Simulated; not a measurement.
# GaP seen along its three axes

GaP in the hexagonal space group P6₃mc; a = 3.799 Å and c = 6.265 Å. The picture shows the structure after relaxing cell and atoms with LDA.

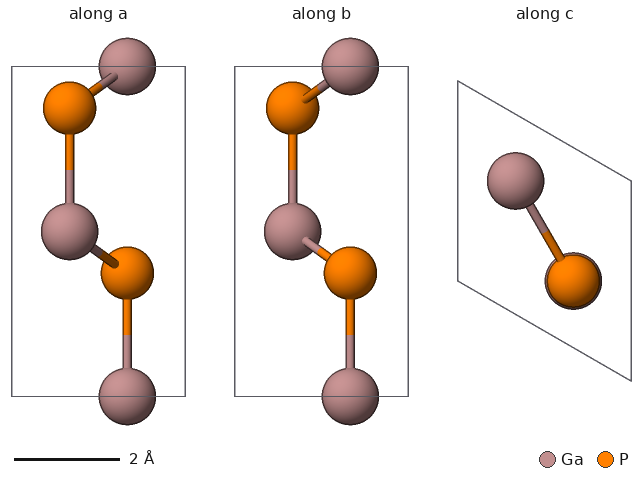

Down c the outline of the cell is a rhombus with angles of 60° and 120°, 3.80 Å on a side. The other two views show the cell's height c = 6.27 Å.

Atoms that lie behind one another merge in such a view: the 5 balls drawn show at 5 places down a, 5 places down b and 2 places down c.

Cost of the run (cell relaxation, LDA, GaP, 4 atoms, k-mesh 9×9×4, cutoff 420 eV): 25 s of wall time on 4 threads of AMD EPYC (Zen 3), shared host.
